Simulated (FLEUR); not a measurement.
Input file:

```
<?xml version="1.0" encoding="UTF-8" standalone="no"?>
<fleurInput fleurInputVersion="0.39">
   <comment>
      W                                                                                                   
   </comment>
   <calculationSetup>
      <cutoffs Kmax="3.8" Gmax="11.8" GmaxXC="11.8" numbands="0"/>
      <scfLoop itmax="60" minDistance="0.00001" maxIterBroyd="15" imix="Anderson" alpha="0.05" precondParam="0.0" spinf="2.0"/>
      <coreElectrons ctail="T" frcor="F" kcrel="0" coretail_lmax="0"/>
      <xcFunctional name="rpbe" relativisticCorrections="F"/>
      <magnetism jspins="2"/>
      <soc l_soc="F" theta="0.0" phi="0.0" spav="F"/>
      <expertModes spex="0" secvar="F"/>
      <geometryOptimization l_f="F" forcealpha="1.0" forcemix="BFGS" epsdisp="0.00001" epsforce="0.00001"/>
      <ldaU l_linMix="F" mixParam="0.05" spinf="1.0"/>
   </calculationSetup>
   <cell>
      <bzIntegration valenceElectrons="28.0" mode="hist" fermiSmearingEnergy="0.00183747">
         <kPointListSelection listName="default-1"/>
         <!-- k-points included here -->
         <xi:include xmlns:xi="http://www.w3.org/2001/XInclude" href="kpts.xml"> </xi:include>
      </bzIntegration>
      <!-- symmetry operations included here -->
      <xi:include xmlns:xi="http://www.w3.org/2001/XInclude" href="sym.xml"> </xi:include>
      <bulkLattice scale="1.0">
         <bravaisMatrix>
            <row-1>   -2.9916972374469943     3.0219498629757160     2.9556903958688663</row-1>
            <row-2>    2.9295838294575169    -3.0674091146290934     2.9390362395327667</row-2>
            <row-3>    3.0111973213267418     3.0869073087827164    -3.0011496475222441</row-3>
         </bravaisMatrix>
      </bulkLattice>
   </cell>
   <atomSpecies>
      <species name="Tungsten (.500" element="W" atomicNumber="74">
         <mtSphere radius="2.38" gridPoints="787" logIncrement="0.017"/>
         <atomicCutoffs lmax="10" lnonsphr="8"/>
         <electronConfig flipSpins="F">
            <coreConfig>(1s1/2) (2s1/2) (2p1/2) (2p3/2) (3s1/2) (3p1/2) (3p3/2) (4s1/2) (3d3/2) (3d5/2) (4p1/2) (4p3/2) (4d3/2) (4d5/2)</coreConfig>
            <valenceConfig>(5s1/2) (5p1/2) (5p3/2) (6s1/2) (4f5/2) (4f7/2) (5d3/2) (5d5/2)</valenceConfig>
            <stateOccupation state="(5d3/2)" spinUp="0.8" spinDown="0.8"/>
            <stateOccupation state="(5d5/2)" spinUp="1.45" spinDown="0.95"/>
         </electronConfig>
         <energyParameters s="6" p="6" d="5" f="4"/>
         <lo type="SCLO" l="0" n="5" eDeriv="0"/>
         <lo type="SCLO" l="1" n="5" eDeriv="0"/>
         <lo type="SCLO" l="2" n="5" eDeriv="2"/>
         <lo type="SCLO" l="3" n="4" eDeriv="2"/>
      </species>
   </atomSpecies>
   <atomGroups>
      <atomGroup species="Tungsten (.500">
         <relPos label="                   1">.0000000000 .0000000000 .0000000000</relPos>
         <force calculate="T" relaxXYZ="TTT"/>
      </atomGroup>
   </atomGroups>
   <output dos="F" band="F" slice="F">
      <checks vchk="F" cdinf="F"/>
      <bandDOS minEnergy="-.5*Htr" maxEnergy="0.5*Htr" sigma="0.015" storeEVData="T"/>
      <vacuumDOS vacdos="F" integ="F" star="F" nstars="0" locx1="0.0" locy1="0.0" locx2="0.0" locy2="0.0" nstm="0" tworkf="0.0"/>
      <unfoldingBand unfoldBand="F" supercellX="1" supercellY="1" supercellZ="1"/>
      <plotting iplot="0" polar="F">
         <plot TwoD="T" vec1="  1.0  0.0  0.0" vec2="  0.0  1.0  0.0" vec3="  0.0  0.0  1.0" zero="  0.0  0.0  0.0" file="plot"/>
      </plotting>
      <chargeDensitySlicing numkpt="0" minEigenval="0.0" maxEigenval="0.0" nnne="0" pallst="F"/>
      <specialOutput eonly="F"/>
      <magneticCircularDichroism mcd="F" energyLo="-10.0" energyUp="0.0"/>
   </output>
  <!-- We include the file relax.xml here to enable relaxations (see documentation) -->
  <xi:include xmlns:xi="http://www.w3.org/2001/XInclude" href="relax.xml"> <xi:fallback/> </xi:include>
</fleurInput>
```

Command:

```sh
inpgen -f crystal.txt -profile fastHighL; fleur; fleur (dos)
```

Below, planes, directions and counts refer to the conventional cell (a = 2.71 Å, b = 2.73 Å, c = 2.74 Å, α = 110.47°, β = 109.62°, γ = 107.17°).

Space group P-1; changed on purpose from its base cell (cell strained at random at fixed volume); spin-polarised.

Level of theory: FLEUR, Kohn-Sham DFT of a periodic cell, revPBE, all-electron.

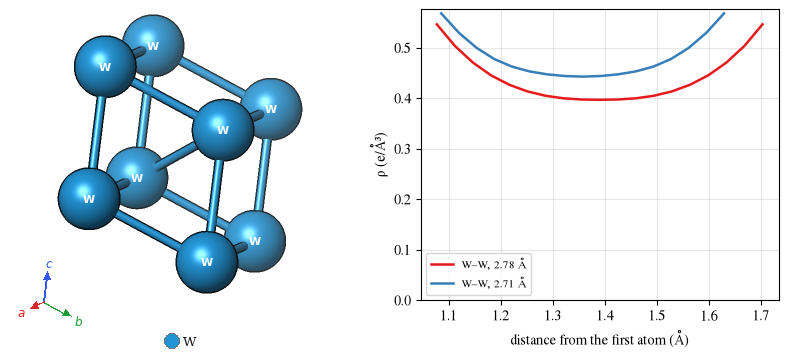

W. Total electron density along straight lines between neighbouring atoms. The curves leave out the atomic cores. The structure is drawn too.

Question: Compare the contacts.

Answer: W–W (2.78 Å): ρ is about 0.4 e/Å³ halfway.
W–W (2.71 Å): ρ at the midpoint is about 0.44 e/Å³.

The FLEUR run behind this took 1.8 min (wall time) on one thread of AMD EPYC 7B13 (Zen 3). The host was shared with other jobs, which can slow a run.
